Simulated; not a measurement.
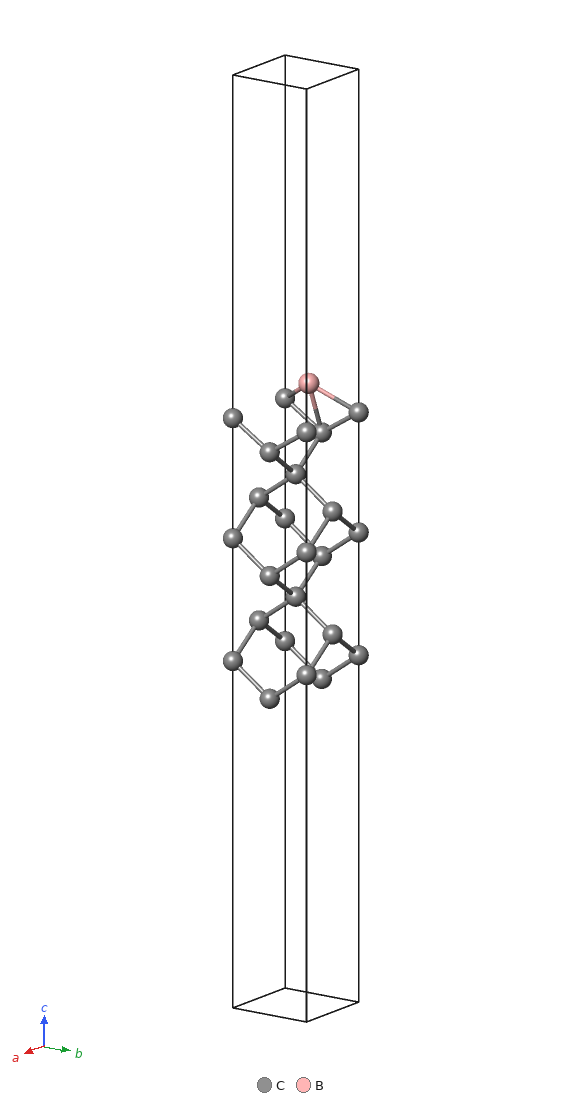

The image is a ball-and-stick drawing of a crystal, viewed from a general direction. Atoms at the boundary of the simulation cell (the box) are drawn once for each face, edge or corner they touch.

Chemical formula BC$_{10}$. Counting shared atoms by their share gives 1 B, 10 C, or 11 atoms. B is linked to three C in a trigonal pyramidal arrangement. Neighbours within bonding distance: C 2 to 5 (mean 3.9). The bonds build BC10 layers parallel to (001).

Origin of the cell: a structure as deposited in the Crystallography Open Database, from which a slab was cut and an adsorbate added. Earlier steps of the study, as a rule a relaxation of our own, may have changed the cell and positions, so they can lie some per cent off the listed ones. It was set up as input for a calculation with the program.

Cost: the PBEsol relaxation behind this (11 atoms in its input) was stopped at its time limit after 8.7 min of wall time on 2 threads of Arm Neoverse V2, with a peak memory of 1 GiB. The host was shared with other jobs. The program was a development build.
